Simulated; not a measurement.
## TiTeO (model structure): what the settings do to the optical spectrum

Settings are changed, step by step, from a base run on TiTeO (model structure). The structure is a model built here, which may or may not match a known phase.

Method: DFT, PBE, plane-wave PAW, default files, scalar-relativistic, independent-particle optical response without local fields.

### Step 1. Starting point

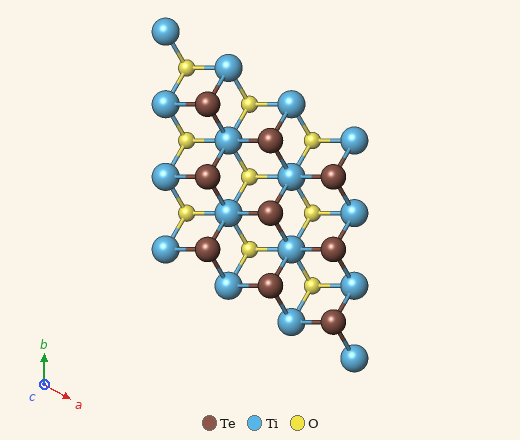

The starting structure, seen from above (tellurium brown, titanium blue, oxygen yellow). 3×3×1 cells are drawn. Some periodic images of atoms are drawn too.

The cell holds 3 atoms: 1 Te, 1 Ti and 1 O. Cell: a = 3.290 Å, b = 3.290 Å, c = 29.432 Å, α = 90.0°, β = 90.0°, γ = 120.0°. All S replaced by O in a single layer of TiTeS. Vacuum lies along c. The height across the vacuum is the one that the program set for its solve, not the one typed.

### Step 2. Relaxation

Spectra hang on bond lengths, so the cell is first brought to its minimum.

This step: DFT, PBE, plane-wave PAW, default files, scalar-relativistic, relaxation.

Input file input.yaml:

```yaml
crystal:
  lattice:
    - [3.2896479, 0.0, 0.0]
    - [-1.64482394, 2.84891865, 0.0]
    - [0.0, 0.0, 19.08473845]
  atoms:
    - { symbol: Te, position: [0.66666667, 0.33333333, 0.573778] }
    - { symbol: Ti, position: [0.0, 0.0, 0.48442442] }
    - { symbol: O, position: [0.33333333, 0.66666667, 0.426222] }
  periodic: [true, true, false]
kpoints:
  mp_grid: { grid: [9, 9, 1] }
scf:
  occupations: { method: fermi_dirac, width: 0.05 }
hamiltonian:
  xc: pbe
  pseudopotentials: { kind: paw }
output:
  forces: true
  stress: true
relax:
  f_tol: 0.02
  max_steps: 50
  cell: {}
```

Command:

```console
> dft run input.yaml --threads 4 --pin off --max-ram 8192MiB --backend cpu --events-out ev --progress --plain --runs-dir out
```

Numbers of over 12 decimals in the logs are rounded to 6 here.

The log of the run:

```text
[...]
F+E_penalty+E_count = -10049.64661195 eV   max|allowed force component| = 2.188e-3 eV/Å   (the final SCF, on the basis selected at the relaxed cell)
  cell:  # Å, volume = 282.4552 Å³
    - [3.328883, -5.842362877588522e-9, 0]
    - [-1.664442, 2.882898, 0]
    - [0, 0, 29.432135]
  atoms:
    - { symbol: Te, position: [0.666667, 0.333333, 0.374114] }
    - { symbol: Ti, position: [0, 0, 0.305170] }
    - { symbol: O, position: [0.333333, 0.666667, 0.283264] }
[key lines of the parts left out:]
SCF converged after 7 iterations
Free energy (F): -10049.646612 eV
Fermi energy:    -3.793491 eV
P = ½ c Tr σ = 0.0286 N/m
```

Wall time 18 s (4 threads of Intel Xeon Platinum 8259CL at 2.50GHz (Skylake/Cascade Lake), shared host); peak memory 0.62 GiB.

With the open boundary the program solves in a cell lengthened to 29.4 Å along the normal; volumes below are of that cell.

Relaxation path:

| step | energy less that of the first step (eV) | largest force component (eV/Å) | volume (Å³) |
| --- | --- | --- | --- |
| 1 | 0.0000 | 7.3307 | 275.84 |
| 2 | -1.2767 | 1.5692 | 278.56 |
| 3 | -1.3984 | 0.3451 | 282.23 |
| 4 | -1.4069 | 0.0564 | 282.26 |
| 5 | -1.4070 | 0.0172 | 282.35 |
| 6* | -1.4092 | 0.0170 | 282.35 |
| 7 | -1.4092 | 0.0022 | 282.46 |
| 8* | -1.4092 | 0.0022 | 282.46 |

Relaxation steps marked * repeat the geometry before them on a plane-wave basis chosen anew for their cell, so energy and pressure can jump there.

The run keeps the 6 symmetry operations that it works with, so distortions that break them were not tested.

| cell as run | before | after | change |
| --- | --- | --- | --- |
| a (Å) | 3.290 | 3.329 | +1.2 % |
| b (Å) | 3.290 | 3.329 | +1.2 % |

The atoms that moved most (Å, along periodic axes as changes of fractional coordinates times the final cell, across vacuum about the mean position):

| atom | dx | dy | dz | length |
| --- | --- | --- | --- | --- |
| Ti2 | 0.000 | 0.000 | -0.263 | 0.263 |
| O3 | 0.000 | 0.000 | 0.203 | 0.203 |
| Te1 | 0.000 | 0.000 | 0.061 | 0.061 |

The relaxed structure:

```xyz
3
Lattice="3.3289 0.0000 0.0000 -1.6644 2.8829 0.0000 0.0000 0.0000 29.4321" Properties=species:S:1:pos:R:3
Te    1.6644    0.9610   11.0110
Ti    0.0000    0.0000    8.9818
O     0.0000    1.9219    8.3371
```

The relaxation ends with a largest force component of 0.0022 eV/Å.

### Step 3. Spectrum

The spectrum is a sum over vertical transitions between filled and empty bands at the fixed density, so many empty bands are needed.

This step: DFT, PBE, plane-wave PAW, default files, scalar-relativistic, independent-particle optical response without local fields.

Input file input.yaml:

```yaml
crystal:
  lattice:
    - [3.3288833723, -5.8e-09, 0.0]
    - [-1.6644416811, 2.8828975696, 0.0]
    - [0.0, 0.0, 29.4321353335]
  atoms:
    - { symbol: Te, position: [0.6666666667, 0.3333333333, 0.3741138732] }
    - { symbol: Ti, position: [0.0, 0.0, 0.3051702956] }
    - { symbol: O, position: [0.3333333333, 0.6666666667, 0.2832641303] }
  periodic: [true, true, false]
kpoints:
  mp_grid: { grid: [12, 12, 1] }
scf:
  occupations: { method: fermi_dirac, width: 0.05 }
hamiltonian:
  xc: pbe
  pseudopotentials: { kind: paw }
output:
  optics:
    e_range: [0, 20]
    de: 0.05
    sigma: 0.05
    drude_damping: 0.03
    nscf_kmesh: { grid: [21, 21, 1] }
    bands: { spectra_wanted_up_to: 20 }
```

The log of the run:

```text
[...]
Crystal: 3 atoms, lattice volume = 282.455 Å³
Basis set: ecut = 420 eV, 5607 PW (Γ)
Bands: 21, of which v1, the nominal top of the filled ones, is band 17 counted from 1 (16 counted from 0)
[...]
k-points: 19 of 144 (time reversal used)
[...]
SCF 1 converged in 11 iterations: F = -10049.647305 eV  dr2 = 8.28e-12
[...]
SCF converged after 11 iterations
Free energy (F): -10049.647305 eV
[...]
Fermi energy:    -3.789873 eV
[...]
(head of the table of spectra)
# intraband_term = drude
# n_periodic_directions = 2
# eps1_interband_at_0(xx yy zz xy xz yz) = 21.803776 21.803776 2.660634 -0.000000 0.000000 0.000000
# eps1_interband_at_0_completed(xx yy zz) = 21.814462 21.814462 2.672163
# k_sum = mesh_cells
# eps2_relative_error = 0.0012
# drude_weight_relative_error = 0.0128
# eps1_interband_at_0_relative_error = 0.0037
# f_sum_interband_n_eff(xx yy zz) = 23.302509 23.302509 23.187514
# f_sum_interband_n_eff_momentum_only(xx yy zz) = 14.731758 14.731758 14.626646
# fermi_ev = -3.789932
# fermi_mp_grid = 21 21 1
# fermi_mp_shift = 0 0 0
# occupation_method = fermi_dirac
# smearing_width_ev = 5e-2
# drude_damping_ev = 3e-2
# drude_plasma_energy_squared_ev2(xx yy zz xy xz yz) = 0.898950 0.898950 0.000000 0.000000 0.000000 0.000000
# drude_plasma_energy_ev(xx yy zz) = 0.948130 0.948130 0.000000
# f_sum_intraband_n_eff(xx yy zz) = 0.184149 0.184149 0.000000
# f_sum_n_eff(xx yy zz) = 23.486659 23.486659 23.187514 of n_electrons = 34.000000
```

It took 2.1 min on 4 threads; peak memory 1.9 GiB; 8.3 min of CPU time.

Numbers from this step:

| Item | Value |
| --- | --- |
| strongest absorbance peak | 1.859 eV |
| peak absorbance | 20.21 % |
| bands summed | 115 |
| spectra valid up to | 27.83 eV |
| program's estimate of the k-sum error in Im epsilon | 0.12 % |
| electrons in the f-sum | 23.49 |

The absorbance of the free sheet, E ∥ x or y has structure finer than the step of the table below, so its rows give means over 1 eV, whole bins alone (the curve runs from 0.3 to 20 eV). Peaks (eV: height): 0.8: 14.1, 1.9: 20.2, 3.0: 14.0, 3.7: 12.2, 4.8: 15.0, 6.7: 13.6, 7.6: 18.9.

The absorbance of the free sheet, E ∥ x or y by photon energy; means over each step:

| photon energy (eV) | absorbance of the free sheet, E ∥ x or y (%) |
| --- | --- |
| 1 | 7.23 |
| 2 | 10.2 |
| 3 | 8.23 |
| 4 | 6.99 |
| 5 | 9.81 |
| 6 | 6.99 |
| 7 | 11.7 |
| 8 | 14.2 |
| 9 | 6.86 |
| 10 | 5.10 |
| 11 | 4.71 |
| 12 | 4.77 |
| 13 | 4.04 |
| 14 | 3.76 |
| 15 | 3.41 |
| 16 | 2.99 |
| 17 | 2.64 |
| 18 | 2.30 |
| 19 | 2.31 |

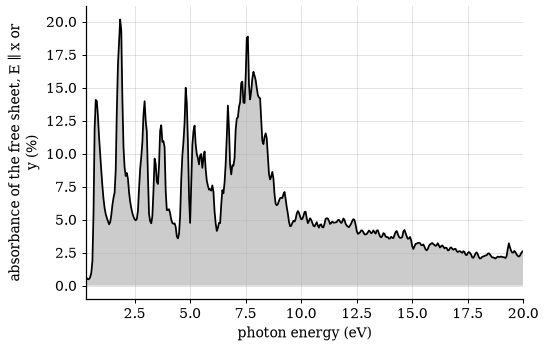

Absorbance of the free sheet, E ∥ x or y, plotted against photon energy.

### Step 4. Functional PBEsol

The cell stays as it is, so only the potential changes with the functional.

This step: DFT, PBEsol, plane-wave PAW, default files, scalar-relativistic, independent-particle optical response without local fields.

Changes to input.yaml since step 3:

```diff
@@ -15,3 +15,3 @@
 hamiltonian:
-  xc: pbe
+  xc: pbesol
   pseudopotentials: { kind: paw }
```

The log of the run:

```text
[...]
Crystal: 3 atoms, lattice volume = 282.455 Å³
Basis set: ecut = 420 eV, 5607 PW (Γ)
Bands: 21, of which v1, the nominal top of the filled ones, is band 17 counted from 1 (16 counted from 0)
[...]
k-points: 19 of 144 (time reversal used)
[...]
SCF 1 converged in 12 iterations: F = -9938.849561 eV  dr2 = 1.03e-12
[...]
SCF converged after 12 iterations
Free energy (F): -9938.849561 eV
[...]
Fermi energy:    -3.881110 eV
[...]
(head of the table of spectra)
# intraband_term = drude
# n_periodic_directions = 2
[...]
# eps1_interband_at_0_completed(xx yy zz) = 22.519406 22.519406 2.674127
# k_sum = mesh_cells
# eps2_relative_error = 0.0012
# drude_weight_relative_error = 0.0119
# eps1_interband_at_0_relative_error = 0.0037
# f_sum_interband_n_eff(xx yy zz) = 23.264754 23.264754 23.175055
# f_sum_interband_n_eff_momentum_only(xx yy zz) = 14.749785 14.749785 14.665976
# fermi_ev = -3.881944
# fermi_mp_grid = 21 21 1
# fermi_mp_shift = 0 0 0
# occupation_method = fermi_dirac
# smearing_width_ev = 5e-2
# drude_damping_ev = 3e-2
[...]
# drude_plasma_energy_ev(xx yy zz) = 1.003663 1.003663 0.000000
# f_sum_intraband_n_eff(xx yy zz) = 0.206353 0.206353 0.000000
# f_sum_n_eff(xx yy zz) = 23.471107 23.471107 23.175055 of n_electrons = 34.000000
```

The job ended after 2 min (4 threads; peak memory 1.8 GiB; 7.9 min of CPU time).

Read-outs, printed or worked out from the files:

```
strongest absorbance peak : 1.857 eV
peak absorbance           : 20.43 %
bands summed              : 114
spectra valid up to       : 27.58 eV
electrons in the f-sum    : 23.47
```

The absorbance of the free sheet has structure finer than the step of the table below, so its rows give means over 1 eV, whole bins alone (the curve runs from 0.3 to 20 eV). Peaks (eV: height): base run 0.8: 14.1, 1.9: 20.2, 3.0: 14.0, 3.7: 12.2, 4.8: 15.0, 6.7: 13.6, 7.6: 18.9; functional PBEsol 0.8: 13.8, 1.9: 20.4, 2.9: 14.1, 3.7: 12.5, 4.8: 14.9, 6.7: 14.6, 7.6: 19.4.

The runs together. Table of absorbance of the free sheet by photon energy; means over each step:

| photon energy (eV) | base run (%) | functional PBEsol (%) |
| --- | --- | --- |
| 1 | 7.23 | 7.24 |
| 2 | 10.2 | 10.2 |
| 3 | 8.23 | 8.24 |
| 4 | 6.99 | 6.98 |
| 5 | 9.81 | 9.89 |
| 6 | 6.99 | 7.03 |
| 7 | 11.7 | 11.9 |
| 8 | 14.2 | 14.1 |
| 9 | 6.86 | 6.99 |
| 10 | 5.10 | 5.12 |
| 11 | 4.71 | 4.65 |
| 12 | 4.77 | 4.73 |
| 13 | 4.04 | 4.01 |
| 14 | 3.76 | 3.76 |
| 15 | 3.41 | 3.45 |
| 16 | 2.99 | 3.00 |
| 17 | 2.64 | 2.65 |
| 18 | 2.30 | 2.27 |
| 19 | 2.31 | 2.41 |

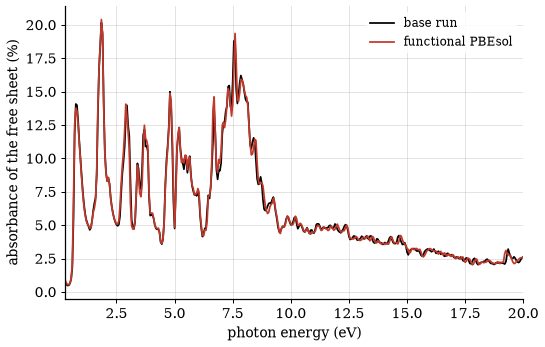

Absorbance of the free sheet against photon energy.

The strongest peak stays at 1.86 eV, at about the same cost.

### Step 5. One more variant

In this try the input is made faulty on purpose, to show what that does.

This step: DFT, PBE, plane-wave PAW, default files, scalar-relativistic, independent-particle optical response without local fields.

Changes to input.yaml since step 4:

```diff
@@ -14,4 +14,5 @@
   occupations: { method: fermi_dirac, width: 0.05 }
+  max_iter: 60
 hamiltonian:
-  xc: pbesol
+  xc: pbe
   pseudopotentials: { kind: paw }
@@ -25 +26,2 @@
     bands: { spectra_wanted_up_to: 20 }
+    scheme: cold
```

The log of the run:

```text
Error: YAML parse error: error: line 27 column 13: output.optics.scheme: cold is refused: its kernel is skewed, so a line and its antiresonant partner do not cancel as a pair of levels closes, which can overweight such pairs tenfold and more. Type one of fermi_dirac, gaussian, methfessel_paxton (the default is gaussian). cold is still served as scf.occupations.method
  --> <input>:27:13
   |
25 |     nscf_kmesh: { grid: [21, 21, 1] }
26 |     bands: { spectra_wanted_up_to: 20 }
27 |     scheme: cold
```

The job ended after 0.04 s (4 threads; peak memory 0.031 GiB).

The run ended with an error.

The fault put into the input: cold smearing asked as the line shape (output.optics.scheme = "cold").

The cure is to go back to the base run's input.

### Step 6. Spin-orbit coupling

Does spin-orbit coupling matter here? It needs spinor wave functions, so it costs several times more.

This step: DFT, PBE, plane-wave PAW, default files, with spin-orbit coupling, independent-particle optical response without local fields.

Changes to input.yaml since step 5:

```diff
@@ -14,6 +14,8 @@
   occupations: { method: fermi_dirac, width: 0.05 }
-  max_iter: 60
 hamiltonian:
   xc: pbe
-  pseudopotentials: { kind: paw }
+  pseudopotentials: { kind: paw_fr }
+magnetization:
+  noncollinear: true
+  spin_orbit: true
 output:
@@ -26,2 +28 @@
     bands: { spectra_wanted_up_to: 20 }
-    scheme: cold
```

The log of the run:

```text
[...]
Crystal: 3 atoms, lattice volume = 282.455 Å³
Basis set: ecut = 420 eV, 5607 PW (Γ)
Bands: 42, of which v1, the nominal top of the filled ones, is band 34 counted from 1 (33 counted from 0)
[...]
k-points: 19 of 144 (time reversal used)
[...]
SCF 1 converged in 12 iterations: F = -10052.432189 eV  dr2 = 4.33e-12
[...]
SCF converged after 12 iterations
Magnetization: |M| = 0.0000 μB,  M = (+0.0000, +0.0000, +0.0000) μB
[...]
Free energy (F): -10052.432189 eV
[...]
Fermi energy:    -3.787326 eV
[...]
(head of the table of spectra)
# intraband_term = drude
# n_periodic_directions = 2
[...]
# eps1_interband_at_0_completed(xx yy zz) = 22.342833 22.342833 2.672702
# k_sum = mesh_cells
# eps2_relative_error = 0.0010
# drude_weight_relative_error = 0.0126
# eps1_interband_at_0_relative_error = 0.0037
# f_sum_interband_n_eff(xx yy zz) = 23.208821 23.208821 23.075756
# f_sum_interband_n_eff_momentum_only(xx yy zz) = 14.714906 14.714906 14.599674
# fermi_ev = -3.787005
# fermi_mp_grid = 21 21 1
# fermi_mp_shift = 0 0 0
# occupation_method = fermi_dirac
# smearing_width_ev = 5e-2
# drude_damping_ev = 3e-2
[...]
# drude_plasma_energy_ev(xx yy zz) = 0.929382 0.929382 0.000000
# f_sum_intraband_n_eff(xx yy zz) = 0.176939 0.176939 0.000000
# f_sum_n_eff(xx yy zz) = 23.385759 23.385759 23.075756 of n_electrons = 34.000000
```

Elapsed: 19 min, on 4 threads; peak memory 4.8 GiB.

This step gave:

| Property | Result |
| --- | --- |
| peak absorbance | 22.78 % |
| bands summed | 228 |
| spectra valid up to | 27.53 eV |
| program's estimate of the k-sum error in Im epsilon | 0.1 % |
| electrons in the f-sum | 23.39 |

The absorbance of the free sheet has structure finer than the step of the table below, so its rows give means over 1 eV, whole bins alone (the curve runs from 0.3 to 20 eV). Peaks (eV: height): base run 0.8: 14.1, 1.9: 20.2, 3.0: 14.0, 3.7: 12.2, 4.8: 15.0, 6.7: 13.6, 7.6: 18.9; spin-orbit coupling 0.8: 12.8, 1.9: 22.7, 2.9: 12.9, 3.6: 13.5, 4.8: 11.6, 6.7: 13.7, 7.6: 18.9.

The runs together. Table of absorbance of the free sheet by photon energy; means over each step:

| photon energy (eV) | base run (%) | spin-orbit coupling (%) |
| --- | --- | --- |
| 1 | 7.23 | 7.33 |
| 2 | 10.2 | 10.0 |
| 3 | 8.23 | 8.00 |
| 4 | 6.99 | 7.18 |
| 5 | 9.81 | 9.62 |
| 6 | 6.99 | 7.17 |
| 7 | 11.7 | 11.7 |
| 8 | 14.2 | 14.0 |
| 9 | 6.86 | 6.99 |
| 10 | 5.10 | 5.18 |
| 11 | 4.71 | 4.74 |
| 12 | 4.77 | 4.83 |
| 13 | 4.04 | 4.07 |
| 14 | 3.76 | 3.80 |
| 15 | 3.41 | 3.42 |
| 16 | 2.99 | 3.01 |
| 17 | 2.64 | 2.67 |
| 18 | 2.30 | 2.31 |
| 19 | 2.31 | 2.32 |

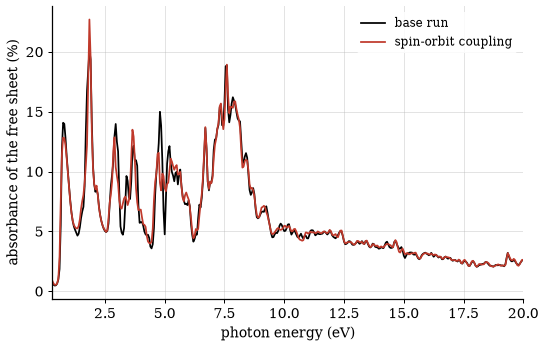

Absorbance of the free sheet, plotted against photon energy.

The strongest peak stays at 1.86 eV, at 9.1 times the base run's time.

### Step 7. Functional LDA

Another local or semilocal functional on the same cell shows how much of the result is the choice of functional.

This step: DFT, LDA, plane-wave PAW, default files, scalar-relativistic, independent-particle optical response without local fields.

Changes to input.yaml since step 6:

```diff
@@ -15,7 +15,4 @@
 hamiltonian:
-  xc: pbe
-  pseudopotentials: { kind: paw_fr }
-magnetization:
-  noncollinear: true
-  spin_orbit: true
+  xc: lda
+  pseudopotentials: { kind: paw }
 output:
```

The log of the run:

```text
[...]
Crystal: 3 atoms, lattice volume = 282.455 Å³
Basis set: ecut = 420 eV, 5607 PW (Γ)
Bands: 21, of which v1, the nominal top of the filled ones, is band 17 counted from 1 (16 counted from 0)
[...]
k-points: 19 of 144 (time reversal used)
[...]
SCF 1 converged in 12 iterations: F = -9835.298971 eV  dr2 = 1.39e-12
[...]
SCF converged after 12 iterations
Free energy (F): -9835.298971 eV
[...]
Fermi energy:    -4.172083 eV
[...]
(head of the table of spectra)
# intraband_term = drude
# n_periodic_directions = 2
[...]
# eps1_interband_at_0_completed(xx yy zz) = 22.906768 22.906768 2.696857
# k_sum = mesh_cells
# eps2_relative_error = 0.0012
# drude_weight_relative_error = 0.0115
# eps1_interband_at_0_relative_error = 0.0037
# f_sum_interband_n_eff(xx yy zz) = 23.276542 23.276542 23.207429
# f_sum_interband_n_eff_momentum_only(xx yy zz) = 14.747027 14.747027 14.679080
# fermi_ev = -4.173415
# fermi_mp_grid = 21 21 1
# fermi_mp_shift = 0 0 0
# occupation_method = fermi_dirac
# smearing_width_ev = 5e-2
# drude_damping_ev = 3e-2
[...]
# drude_plasma_energy_ev(xx yy zz) = 1.032337 1.032337 0.000000
# f_sum_intraband_n_eff(xx yy zz) = 0.218312 0.218312 0.000000
# f_sum_n_eff(xx yy zz) = 23.494855 23.494855 23.207429 of n_electrons = 34.000000
```

Elapsed: 2 min, on 4 threads; peak memory 2 GiB; 7.6 min of CPU time.

This step gave:

```
strongest absorbance peak                           : 1.831 eV
peak absorbance                                     : 20.79 %
bands summed                                        : 113
spectra valid up to                                 : 27.81 eV
program's estimate of the k-sum error in Im epsilon : 0.12 %
electrons in the f-sum                              : 23.49
```

[end of part 1 of 2]

[Logs are printed without paths, hosts, clocks, repeated set-up lines and the standing remarks that a program may print on its own settings, such as how far it seeks lower states.]

[Hosts, paths, dates, database ids (printed as entryN), source tags and the programs' standing remarks are cut or masked in the printed files.]
